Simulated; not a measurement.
**V_O (site 2) (+2) in a 88-atom cell of Li5SbO5 (C2/m)**

How does the lattice of Li5SbO5 (C2/m) respond to V_O (site 2) at charge +2, and which states lie at the filling edge? The model is a cell of 88 host atoms with 1 O taken out.

Calculated with an electronic-structure code; plane-wave PAW DFT, PBEsol; relaxation and single points of a defect supercell at fixed charge in a uniform background.

## Step 1: Set-up

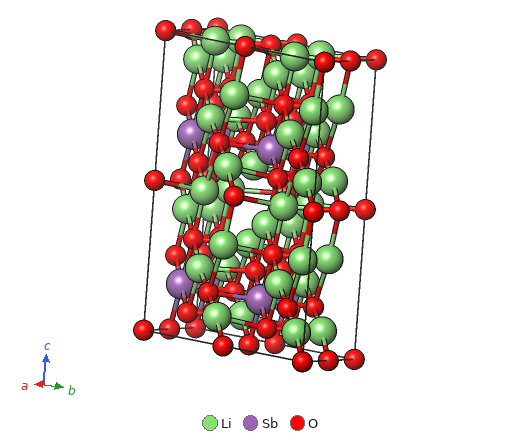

Start, viewed slightly off an axis; lithium green, antimony purple, oxygen red. Bonds to atoms that aren't drawn are left out. Some periodic images of atoms are drawn too.

The cell holds 87 atoms: 40 Li, 8 Sb and 39 O. Cell: a = 10.478 Å, b = 10.478 Å, c = 11.601 Å, α = 107.4°, β = 107.4°, γ = 45.2°. It derives from Li5SbO5 (space group C2/m). Nearest the centre at fractional (0.421, 0.421, 0.341): Li5 at 1.96 Å, Sb82 at 1.98 Å, Li3 at 2.07 Å, Li44 at 2.07 Å, Li22 at 2.07 Å, Li67 at 2.12 Å, O72 at 2.77 Å, O21 at 2.82 Å. The cell carries charge +2.

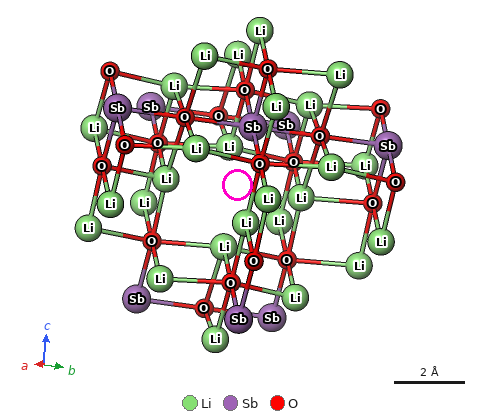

The atoms within 5 Å of the centre. A ring marks the centre wherever it is empty.

Known beforehand: the electronic dielectric constant, (3.28, 3.42, 3.24), and the static one, principal values (10.17, 11.71, 14.19), from a response run on this crystal (DFPT, PBEsol) at that run's own cell.

The cell's shortest repeat is 8.1 Å.

## Step 2: Relaxation, PBEsol

Random displacements of about 0.05 Å break the site symmetry at the start, so that the relaxation can reach a distorted minimum if there is one. Forces are taken at one point at (¼, ¼, ¼). The cell holds 2 electrons fewer than the neutral one, with a uniform background that keeps it neutral on the whole.

qp2.relax/input.yaml reads:

```yaml
crystal:
  lattice:
    - [9.67252098, -4.02857631, -0.00426999]
    - [9.67252098, 4.02857631, -0.00426999]
    - [-3.76185093, 0.0, 10.97365032]
  atoms:
    - { symbol: Li, position: [0.14416166, 0.14416166, 0.32854629] }
    - { symbol: Li, position: [0.0, 0.0, 0.25] }
    - { symbol: Li, position: [0.34427385, 0.34427385, 0.43001391] }
    - { symbol: Li, position: [0.15572615, 0.15572615, 0.06998609] }
    - { symbol: Li, position: [0.35583834, 0.35583834, 0.17145371] }
    - { symbol: Sb, position: [0.0, 0.0, 0.0] }
    - { symbol: O, position: [0.07251339, 0.07251339, 0.41288109] }
    - { symbol: O, position: [0.25, 0.25, 0.0] }
    - { symbol: O, position: [0.07895528, 0.07895528, 0.15926924] }
    - { symbol: O, position: [0.42748661, 0.42748661, 0.08711891] }
    - { symbol: Li, position: [0.14416166, 0.14416166, 0.82854629] }
    - { symbol: Li, position: [0.0, 0.0, 0.75] }
    - { symbol: Li, position: [0.34427385, 0.34427385, 0.93001391] }
    - { symbol: Li, position: [0.15572615, 0.15572615, 0.56998609] }
    - { symbol: Li, position: [0.35583834, 0.35583834, 0.67145371] }
    - { symbol: Sb, position: [0.0, 0.0, 0.5] }
    - { symbol: O, position: [0.07251339, 0.07251339, 0.91288109] }
    - { symbol: O, position: [0.25, 0.25, 0.5] }
    - { symbol: O, position: [0.42104472, 0.42104472, 0.84073076] }
    - { symbol: O, position: [0.07895528, 0.07895528, 0.65926924] }
    - { symbol: O, position: [0.42748661, 0.42748661, 0.58711891] }
    - { symbol: Li, position: [0.14416166, 0.64416166, 0.32854629] }
    - { symbol: Li, position: [0.0, 0.5, 0.25] }
    - { symbol: Li, position: [0.34427385, 0.84427385, 0.43001391] }
    - { symbol: Li, position: [0.15572615, 0.65572615, 0.06998609] }
    - { symbol: Li, position: [0.35583834, 0.85583834, 0.17145371] }
    - { symbol: Sb, position: [0.0, 0.5, 0.0] }
    - { symbol: O, position: [0.07251339, 0.57251339, 0.41288109] }
    - { symbol: O, position: [0.25, 0.75, 0.0] }
    - { symbol: O, position: [0.42104472, 0.92104472, 0.34073076] }
    - { symbol: O, position: [0.07895528, 0.57895528, 0.15926924] }
    - { symbol: O, position: [0.42748661, 0.92748661, 0.08711891] }
    - { symbol: Li, position: [0.14416166, 0.64416166, 0.82854629] }
    - { symbol: Li, position: [0.0, 0.5, 0.75] }
    - { symbol: Li, position: [0.34427385, 0.84427385, 0.93001391] }
    - { symbol: Li, position: [0.15572615, 0.65572615, 0.56998609] }
    - { symbol: Li, position: [0.35583834, 0.85583834, 0.67145371] }
    - { symbol: Sb, position: [0.0, 0.5, 0.5] }
    - { symbol: O, position: [0.07251339, 0.57251339, 0.91288109] }
    - { symbol: O, position: [0.25, 0.75, 0.5] }
    - { symbol: O, position: [0.42104472, 0.92104472, 0.84073076] }
    - { symbol: O, position: [0.07895528, 0.57895528, 0.65926924] }
    - { symbol: O, position: [0.42748661, 0.92748661, 0.58711891] }
    - { symbol: Li, position: [0.64416166, 0.14416166, 0.32854629] }
    - { symbol: Li, position: [0.5, 0.0, 0.25] }
    - { symbol: Li, position: [0.84427385, 0.34427385, 0.43001391] }
    - { symbol: Li, position: [0.65572615, 0.15572615, 0.06998609] }
    - { symbol: Li, position: [0.85583834, 0.35583834, 0.17145371] }
    - { symbol: Sb, position: [0.5, 0.0, 0.0] }
    - { symbol: O, position: [0.57251339, 0.07251339, 0.41288109] }
    - { symbol: O, position: [0.75, 0.25, 0.0] }
    - { symbol: O, position: [0.92104472, 0.42104472, 0.34073076] }
    - { symbol: O, position: [0.57895528, 0.07895528, 0.15926924] }
    - { symbol: O, position: [0.92748661, 0.42748661, 0.08711891] }
    - { symbol: Li, position: [0.64416166, 0.14416166, 0.82854629] }
    - { symbol: Li, position: [0.5, 0.0, 0.75] }
    - { symbol: Li, position: [0.84427385, 0.34427385, 0.93001391] }
    - { symbol: Li, position: [0.65572615, 0.15572615, 0.56998609] }
    - { symbol: Li, position: [0.85583834, 0.35583834, 0.67145371] }
    - { symbol: Sb, position: [0.5, 0.0, 0.5] }
    - { symbol: O, position: [0.57251339, 0.07251339, 0.91288109] }
    - { symbol: O, position: [0.75, 0.25, 0.5] }
    - { symbol: O, position: [0.92104472, 0.42104472, 0.84073076] }
    - { symbol: O, position: [0.57895528, 0.07895528, 0.65926924] }
    - { symbol: O, position: [0.92748661, 0.42748661, 0.58711891] }
    - { symbol: Li, position: [0.64416166, 0.64416166, 0.32854629] }
    - { symbol: Li, position: [0.5, 0.5, 0.25] }
    - { symbol: Li, position: [0.84427385, 0.84427385, 0.43001391] }
    - { symbol: Li, position: [0.65572615, 0.65572615, 0.06998609] }
    - { symbol: Li, position: [0.85583834, 0.85583834, 0.17145371] }
    - { symbol: Sb, position: [0.5, 0.5, 0.0] }
    - { symbol: O, position: [0.57251339, 0.57251339, 0.41288109] }
    - { symbol: O, position: [0.75, 0.75, 0.0] }
    - { symbol: O, position: [0.92104472, 0.92104472, 0.34073076] }
    - { symbol: O, position: [0.57895528, 0.57895528, 0.15926924] }
    - { symbol: O, position: [0.92748661, 0.92748661, 0.08711891] }
    - { symbol: Li, position: [0.64416166, 0.64416166, 0.82854629] }
    - { symbol: Li, position: [0.5, 0.5, 0.75] }
    - { symbol: Li, position: [0.84427385, 0.84427385, 0.93001391] }
    - { symbol: Li, position: [0.65572615, 0.65572615, 0.56998609] }
    - { symbol: Li, position: [0.85583834, 0.85583834, 0.67145371] }
    - { symbol: Sb, position: [0.5, 0.5, 0.5] }
    - { symbol: O, position: [0.57251339, 0.57251339, 0.91288109] }
    - { symbol: O, position: [0.75, 0.75, 0.5] }
    - { symbol: O, position: [0.92104472, 0.92104472, 0.84073076] }
    - { symbol: O, position: [0.57895528, 0.57895528, 0.65926924] }
    - { symbol: O, position: [0.92748661, 0.92748661, 0.58711891] }
  host:
    repeats: [2, 2, 2]
    atoms:
      - { symbol: Li, position: [0.28832333, 0.28832333, 0.65709259] }
      - { symbol: Li, position: [0.0, 0.0, 0.5] }
      # ... 9 more atoms of the perfect host
total_charge: 2
basis:
  ecutwfc: 420
  xc_grid: 2
hamiltonian:
  xc: pbesol
kpoints:
  mp_grid: { grid: [1, 1, 1], shift: [0.25, 0.25, 0.25] }
scf:
  occupations: { method: fixed }
  max_iter: 80
output:
  forces: true
  charged_corrections:
    epsilon: [3.28, 3.42, 3.24]
    static_epsilon: [[14.06, 0.0, 0.71], [0.0, 11.71, 0.0], [0.71, 0.0, 10.3]]
    defect_position: [0.421045, 0.421045, 0.340731]
relax:
  f_tol: 0.02
  max_steps: 80
  random_displacement: { amplitude: 0.05, seed: 5953 }
checkpoint:
  write: "../qp2.relax.run"
  compress: false
  write_wavefunctions: true
  write_every: 100000
```

Run with:

```
> dft run input.yaml --threads 4 --pin off --max-ram 7536MiB --backend cpu --events-out ev --progress --plain --runs-dir out
```

Numbers of over 12 decimals in the logs are rounded to 6 here.

What it wrote:

```text
[... repeated set-up lines and file paths are left out, and long positions are rounded to six places ...]
Engine: dft, x86_64-unknown-linux-gnu
Pseudopotentials: kind: paw
Pseudopotential: Li, paw, valence charge 3, recommended cutoff 420 eV (normal), Li.paw
Pseudopotential: Sb, paw, valence charge 15, recommended cutoff 420 eV (normal), Sb.paw
Pseudopotential: O, paw, valence charge 6, recommended cutoff 420 eV (normal), O.paw
Functional definition: PBEsol
  exchange = pbesol_x
  correlation = pbesol_c
Crystal: 87 atoms, lattice volume = 855.080 Å³
Basis set: ecut = 420 eV, 16739 PW (Γ), exchange–correlation on 144×144×160 points (8 copies of the dense FFT grid, shifted against one another)
Bands: 323, of which v1, the nominal top of the filled ones, is band 236 counted from 1 (235 counted from 0)
Symmetry: 1 space group operations
k-points: 1
Non-local potential: Li, projectors of the file, l = 0: 3, l = 1: 2, l = 2: 1
Non-local potential: Sb, projectors of the file, l = 0: 2, l = 1: 2, l = 2: 2, l = 3: 2
Non-local potential: O, projectors of the file, l = 0: 2, l = 1: 2, l = 2: 1
PAW form: soft (Blöchl's): semilocal exchange-correlation on the pseudo side does not see the compensation charge
PAW frozen core: Sb, regenerated for the run's functional, and the local potential with it (the file was generated under x = pbe(κ = 0.804, μ = 0.219515), c = pbe(β = 0.066725))
PAW frozen core: O, regenerated for the run's functional, and the local potential with it (the file was generated under x = pbe(κ = 0.804, μ = 0.219515), c = pbe(β = 0.066725))
PAW one-centre angular grid: Li, 110 points (default); XC on 64 Gauss nodes
PAW one-centre angular grid: Sb, 590 points (default); XC on 64 Gauss nodes
PAW one-centre angular grid: O, 110 points (default); XC on 64 Gauss nodes
Initial density: superposition of atomic densities (neutral atoms scaled as one to the charged cell's electrons: chi_scale 0, normalization atom), corrected by the library's trained network
Initial wavefunctions: pseudopotential atomic-orbital guess
Functional: x = pbesol(κ = 0.804, μ = 0.123457), c = pbesol(β = 0.046)
SCF iter   1: F=—  HF=-81333.933319 eV  |F-HF|=—  |Δ(HF+E_count)|=         —  Δρ=1.32e-2  dr2=4.59e0  ethr=1.77e-3  ⟨swp⟩=4.0  Hψ=1017  notcnv=0  defer=84
preconditioner: auto → Resta (q_TF=auto, 2.471 Å⁻¹)  ε∞=3.2  [insulator: Δε(μ)=1.532 eV  Ē_g=15.150 eV  n_scr=210 (ndim 8)  ℏωp=22.4 eV  f_vac=0.085  ε∞_Penn≈3.2]
SCF iter   2: F=—  HF=-81332.731914 eV  |F-HF|=—  |Δ(HF+E_count)|=    1.20e0  Δρ=6.44e-3  dr2=7.65e-1  ethr=9.73e-4  ⟨swp⟩=3.0  Hψ=534  notcnv=0  defer=82
SCF iter   3: F=—  HF=-81332.561606 eV  |F-HF|=—  |Δ(HF+E_count)|=   1.70e-1  Δρ=4.50e-3  dr2=2.00e-1  ethr=1.62e-4  ⟨swp⟩=3.0  Hψ=443  notcnv=0  defer=85
SCF iter   4: F=—  HF=-81332.525297 eV  |F-HF|=—  |Δ(HF+E_count)|=   3.63e-2  Δρ=1.99e-3  dr2=3.68e-2  ethr=4.24e-5  ⟨swp⟩=3.0  Hψ=530  notcnv=0  defer=85
SCF iter   5: F=—  HF=-81332.520257 eV  |F-HF|=—  |Δ(HF+E_count)|=   5.04e-3  Δρ=1.23e-3  dr2=1.72e-2  ethr=7.80e-6  ⟨swp⟩=2.0  Hψ=402  notcnv=0  defer=85
SCF iter   6: F=—  HF=-81332.518951 eV  |F-HF|=—  |Δ(HF+E_count)|=   1.31e-3  Δρ=6.87e-4  dr2=9.13e-3  ethr=3.64e-6  ⟨swp⟩=2.0  Hψ=399  notcnv=0  defer=85
SCF iter   7: F=—  HF=-81332.517862 eV  |F-HF|=—  |Δ(HF+E_count)|=   1.09e-3  Δρ=2.48e-4  dr2=9.06e-4  ethr=1.93e-6  ⟨swp⟩=2.0  Hψ=324  notcnv=0  defer=83
SCF iter   8: F=—  HF=-81332.517910 eV  |F-HF|=—  |Δ(HF+E_count)|=   4.73e-5  Δρ=9.84e-5  dr2=1.05e-4  ethr=1.92e-7  ⟨swp⟩=2.0  Hψ=396  notcnv=0  defer=83
SCF iter   9: F=—  HF=-81332.517947 eV  |F-HF|=—  |Δ(HF+E_count)|=   3.72e-5  Δρ=4.46e-5  dr2=2.41e-5  ethr=2.22e-8  ⟨swp⟩=2.0  Hψ=394  notcnv=0  defer=85
SCF iter  10: F=-81332.517961 eV  HF=-81332.517959 eV  |F-HF|=2.34e-6  |Δ(HF+E_count)|=   1.17e-5  Δρ=2.11e-5  dr2=4.15e-6  ethr=2.12e-9  ⟨swp⟩=4.0  Hψ=910  notcnv=0
SCF 1 converged in 10 iterations: F = -81332.517961 eV  dr2 = 4.15e-6
  greatest PAW one-centre occupation: 1.000 electrons in one spin orbital (limit 2), on the Li atom at site 3 (counted from 0), in its partial waves of l = 0
relax step   1: F+E_penalty+E_count = -81332.51796100 eV  Δ(F+E_penalty+E_count) = +0.000e0 eV  max|allowed force component| = 3.877e0 eV/Å  Δτ_max = 0.0000 Å  (10 SCF iters, dr2 threshold 1.00e-5 eV, accepted)
[... the SCF cycles and remarks between the steps are left out from here to the last step ...]
relax step   2: F+E_penalty+E_count = -81335.03311108 eV  Δ(F+E_penalty+E_count) = -2.515e0 eV  max|allowed force component| = 1.369e0 eV/Å  Δτ_max = 0.1981 Å  (8 SCF iters, dr2 threshold 1.00e-4 eV, accepted)
relax step   3: F+E_penalty+E_count = -81335.94839072 eV  Δ(F+E_penalty+E_count) = -9.153e-1 eV  max|allowed force component| = 1.507e0 eV/Å  Δτ_max = 0.1908 Å  (7 SCF iters, dr2 threshold 1.00e-4 eV, accepted)
relax step   4: F+E_penalty+E_count = -81336.13253216 eV  Δ(F+E_penalty+E_count) = -1.841e-1 eV  max|allowed force component| = 1.862e-1 eV/Å  Δτ_max = 0.0618 Å  (6 SCF iters, dr2 threshold 1.00e-4 eV, accepted)
relax step   5: F+E_penalty+E_count = -81336.20151978 eV  Δ(F+E_penalty+E_count) = -6.899e-2 eV  max|allowed force component| = 2.202e-1 eV/Å  Δτ_max = 0.2000 Å  (8 SCF iters, dr2 threshold 2.17e-6 eV, accepted)
relax step   6: F+E_penalty+E_count = -81336.23400491 eV  Δ(F+E_penalty+E_count) = -3.249e-2 eV  max|allowed force component| = 3.613e-2 eV/Å  Δτ_max = 0.0878 Å  (7 SCF iters, dr2 threshold 3.03e-6 eV, accepted)
relax step   7: F+E_penalty+E_count = -81336.23732296 eV  Δ(F+E_penalty+E_count) = -3.318e-3 eV  max|allowed force component| = 3.704e-2 eV/Å  Δτ_max = 0.0426 Å  (8 SCF iters, accepted)
SCF iter   1: F=—  HF=-81336.238603 eV  |F-HF|=—  |Δ(HF+E_count)|=         —  Δρ=5.47e-4  dr2=1.34e-3  ethr=2.55e-6  ⟨swp⟩=4.0  Hψ=564  notcnv=0  defer=85
SCF iter   2: F=—  HF=-81336.238433 eV  |F-HF|=—  |Δ(HF+E_count)|=   1.71e-4  Δρ=2.86e-4  dr2=4.11e-4  ethr=2.85e-7  ⟨swp⟩=2.0  Hψ=342  notcnv=0  defer=83
SCF iter   3: F=—  HF=-81336.238408 eV  |F-HF|=—  |Δ(HF+E_count)|=   2.49e-5  Δρ=1.43e-4  dr2=1.50e-4  ethr=8.72e-8  ⟨swp⟩=2.0  Hψ=396  notcnv=0  defer=83
SCF iter   4: F=—  HF=-81336.238383 eV  |F-HF|=—  |Δ(HF+E_count)|=   2.44e-5  Δρ=2.98e-5  dr2=6.28e-6  ethr=3.18e-8  ⟨swp⟩=2.0  Hψ=396  notcnv=0  defer=83
SCF iter   5: F=—  HF=-81336.237867 eV  |F-HF|=—  |Δ(HF+E_count)|=   5.16e-4  Δρ=1.46e-5  dr2=1.44e-6  ethr=1.33e-9  ⟨swp⟩=2.0  Hψ=476  notcnv=0  defer=83
SCF iter   6: F=—  HF=-81336.237868 eV  |F-HF|=—  |Δ(HF+E_count)|=   1.58e-7  Δρ=5.67e-6  dr2=2.18e-7  ethr=3.06e-10  ⟨swp⟩=2.0  Hψ=396  notcnv=0  defer=83
SCF iter   7: F=-81336.237868 eV  HF=-81336.237868 eV  |F-HF|=8.48e-9  |Δ(HF+E_count)|=   1.09e-7  Δρ=2.07e-6  dr2=3.37e-8  ethr=2.12e-11  ⟨swp⟩=4.0  Hψ=872  notcnv=0
SCF 8 converged in 7 iterations: F = -81336.237868 eV  dr2 = 3.37e-8
relax step   8: F+E_penalty+E_count = -81336.23786772 eV  Δ(F+E_penalty+E_count) = -5.448e-4 eV  max|allowed force component| = 4.051e-3 eV/Å  Δτ_max = 0.0117 Å  (7 SCF iters, accepted)
NSCF: frozen V_eff on 1 k-points
the band table was solved once a step of the walk had ended and its energy, with any forces and stress, was formed, with the checks that follow a solve (1509 applications of the Hamiltonian). They found nothing against the state; [...]
SCF converged after 7 iterations
Free energy (F): -81336.237868 eV
Harris-Foulkes:  -81336.237868 eV  (|F-HF|=8.48e-9)
Internal energy: -81336.237868 eV  (E = F + TS)
E sigma→0 (E₀):  -81336.237868 eV
Fermi energy:    4.925377 eV
--- Per-component energies (eV) ---
  E_band       = -5118.169328
  E_kinetic    = 9431.153938
  E_local      = -36339.511214  (includes V_loc(G=0)·N_el)
  E_nonlocal   = 3548.568106
  E_hartree    = 14594.719054
  E_xc         = -4390.277333
  E_vxc        = -5006.021426  (∫ρ·V_xc dr)
  E_paw        = -42801.119767  (= ΣΔE_a)
  E_vpaw       = -5941.898881  (= ΣTr[D̂ρ^β])
  E_aug_tail   = 0.095591  (compensation charges beyond the density's cutoff)
  E_ewald      = -25383.897327
  E_core_change = 4.031085  (= ΣΔE_core)
  E_smearing   = -0.000000  (= −TS)
  E_closure    = -0.000000  (closes the sum)
  E_deformation_potential = 32.730179  (in the stress; not in F)
  Σ components = -81336.237868   (vs F -81336.237868, Δ=0.00e0)
--- Forces (eV/Å), atoms counted from 1 ---
  atom   1  Li     0.00060452    -0.00020018    -0.00274045
  atom   2  Li     0.00082673    -0.00113243    -0.00099699
  atom   3  Li    -0.00105815     0.00000669    -0.00341846
  [... 1 atom left out ...]
  atom   5  Li     0.00083243    -0.00015370    -0.00022141
  [... 15 atoms left out ...]
  atom  21  O      0.00362585    -0.00079553    -0.00143403
  atom  22  Li     0.00021015    -0.00204179    -0.00113367
  [... 17 atoms left out ...]
  atom  40  O     -0.00085753    -0.00361213     0.00202844
  [... 3 atoms left out ...]
  atom  44  Li     0.00052174    -0.00203336    -0.00139221
  [... 17 atoms left out ...]
  atom  62  O     -0.00143875     0.00405132    -0.00075951
  [... 4 atoms left out ...]
  atom  67  Li    -0.00181767     0.00119258    -0.00162384
  [... 4 atoms left out ...]
  atom  72  O     -0.00105299    -0.00097640     0.00203591
  [... 9 atoms left out ...]
  atom  82  Sb     0.00168369     0.00140388     0.00291350
  [... 5 atoms left out ...]
  max |Σ_I F_I| component: 2.40e-5 eV/Å
--- Charged-cell corrections in eV (Makov–Payne, q = +2.000 e, ε = [[14.060, 0.000, 0.710], [0.000, 11.710, 0.000], [0.710, 0.000, 10.300]]) ---
  F (periodic)     = -81336.237868  (uncorrected; the corrections below are reported, never added to it)
  E_corr1          = +0.696501  (monopole, q²α_M/2ε̄L, of the cell on which ε is isotropic)
  F Makov-Payne    = -81335.541367  (F + E_corr1; no measured alignment; for a localised charge, not one spread in a band: unchecked)
  no potential alignment in this run, which stands beside a crystal: run the host's input off dft write-host-input, and read the two finished runs by dft place-levels (neither reads a slab, a wire or a sheet, whose cell leaves a vacuum)
--- Band table (eV) ---
  k-point 0: bands = ["-37.6337", "-37.5244", "-37.4924", "-37.4871", [... 315 left out ...] "16.9939", "17.0675", "17.1644", "17.1767"]
--- Relaxed structure (8 steps of the walk, 8 accepted, 0 SCFs on fresh bases) ---
  F+E_penalty+E_count = -81336.23786772 eV   max|allowed force component| = 4.051e-3 eV/Å
  atoms:
    - { symbol: Li, position: [0.140322, 0.141634, 0.322995] }
    - { symbol: Li, position: [-0.000171, 1.2801847433449587e-5, 0.245180] }
    - { symbol: Li, position: [0.333961, 0.335317, 0.447066] }
    [... 1 atom left out ...]
    - { symbol: Li, position: [0.345906, 0.347408, 0.143569] }
    [... 15 atoms left out ...]
    - { symbol: O, position: [0.426672, 0.428101, 0.584438] }
    - { symbol: Li, position: [0.113355, 0.664588, 0.326984] }
    [... 17 atoms left out ...]
    - { symbol: O, position: [0.246857, 0.725442, 0.473331] }
    [... 3 atoms left out ...]
    - { symbol: Li, position: [0.663302, 0.114881, 0.327092] }
    [... 17 atoms left out ...]
    - { symbol: O, position: [0.724224, 0.248102, 0.473540] }
    [... 4 atoms left out ...]
    - { symbol: Li, position: [0.511948, 0.514525, 0.239454] }
    [... 4 atoms left out ...]
    - { symbol: O, position: [0.564714, 0.565934, 0.406643] }
    [... 9 atoms left out ...]
    - { symbol: Sb, position: [0.506414, 0.507689, 0.515933] }
    [... 5 atoms left out ...]
```

It took 2.2 min on 4 threads of Intel Xeon Platinum 8259CL at 2.50GHz (Skylake/Cascade Lake), shared host; peak memory 2 GiB.

(Part 1 of 2 ends here.)

[Logs are printed without paths, hosts, clocks, repeated set-up lines and the standing remarks that a program may print on its own settings, such as how far it seeks lower states.]

[Hosts, paths, dates, database ids (printed as entryN), source tags and the programs' standing remarks are cut or masked in the printed files.]

[A defect's name tells the site on which it was built; relaxed atoms can leave that site.]

[For some hosts the program warned that the k-mesh of the response run may be too coarse for force constants and the static dielectric constant; such warnings are not shown here.]
